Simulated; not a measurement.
**SnO: density, localisation and related maps**

Input

```
crystal:
  lattice:
    - [3.8672772812, 0.0, 0.0]
    - [0.0, 3.8672772812, 0.0]
    - [0.0, 0.0, 5.0679375214]
  atoms:
    - { symbol: Sn, position: [-0.0646449638, 0.5, 0.2286909982] }
    - { symbol: Sn, position: [0.5646449638, 0.0, 0.7713090018] }
    - { symbol: O, position: [0.0068811044, 0.0, 0.0] }
    - { symbol: O, position: [0.4931188956, 0.5, 0.0] }
basis:
  ecutwfc: 520.0
kpoints:
  mp_grid: { grid: [10, 10, 8] }
hamiltonian:
  xc: pbe
scf:
  occupations: { method: gaussian, width: 0.05 }
output:
  forces: true
  stress: true
  eigenvalues: true
  write_density: true
  write_potential: true
  elf: true
  volumetric_format: npy
```

Command:

```sh
dft run input.yaml --threads 1 --pin off --max-ram 2048MiB --backend cpu --events-out ev --progress --plain --runs-dir out
```

Below, planes, directions and counts refer to the conventional cell (a = 3.87 Å, b = 3.87 Å, c = 5.07 Å, α = 90.00°, β = 90.00°, γ = 90.00°).

Space group P2₁/m; not relaxed (largest force 1.5 eV/Å); computed pressure about 3 GPa in this cell.

Theory: DFT PBE, scalar-relativistic, plane waves, PAW.

In a PAW calculation such maps are meaningful between the atoms, not at the nuclei.

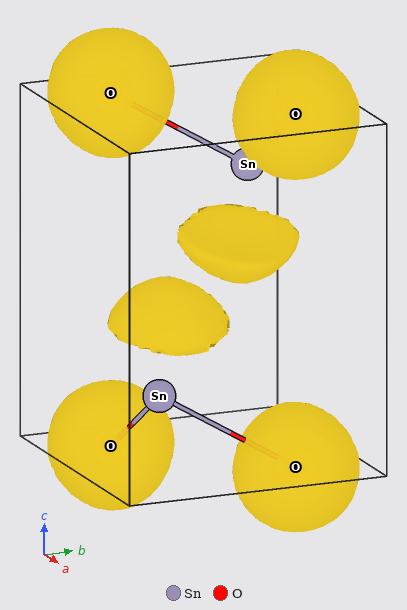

Figure 1. Isosurface of the electron localisation function at 0.65 (yellow), seen slightly off an axis. Core shells and regions of very low density are left out. Sticks mark near contacts.

**What do the ELF domains correspond to?**

The surface consists of two lobes on Sn, pointing away from the bonds (lone pairs) and two regions wrapped around O (the valence shell of each), counted in one cell of 4 atoms. Any copies at cell faces, edges or corners count once. Profiles from the grid: Sn–O (2.07 Å): the ELF peaks at about 0.80 in the valence shell of O, 0.6 Å from its nucleus, and is about 0.25 at the midpoint; no shared electron pair shows on this line. Sn–O (2.27 Å): the ELF peaks at about 0.85 in the valence shell of O, 0.6 Å from its nucleus, and is about 0.20 at the midpoint; no shared electron pair shows on this line.

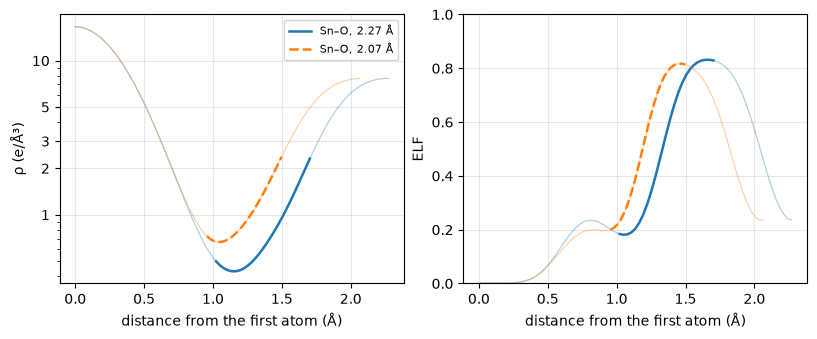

Figure 2. Valence charge density (pseudo) and electron localisation function along straight lines between neighbouring atoms. Thin, pale parts lie inside the atomic spheres.

**What can be read from the curves?**

Sn–O (2.27 Å): ρ is about 0.43 e/Å³ halfway; the ELF peaks at about 0.85 in the valence shell of O, 0.6 Å from its nucleus, and is about 0.20 at the midpoint; no shared electron pair shows on this line.
Sn–O (2.07 Å): ρ at the midpoint is about 0.67 e/Å³; the ELF peaks at about 0.80 in the valence shell of O, 0.6 Å from its nucleus, and is about 0.25 at the midpoint; no shared electron pair shows on this line.

**Does the calculation make it a metal, or give it a gap?**

It is gapped, with a Kohn–Sham gap of 0.59 eV on the k-point mesh (the band edges may lie off the mesh, which would make the gap smaller).

Run time: the PBE single point behind this (4 atoms in its input) needed 25 s of wall time on one thread of Intel Xeon Platinum 8488C (Sapphire Rapids), with a peak memory of 0.71 GiB. The host was shared, so the time is rough. The program was a development build.
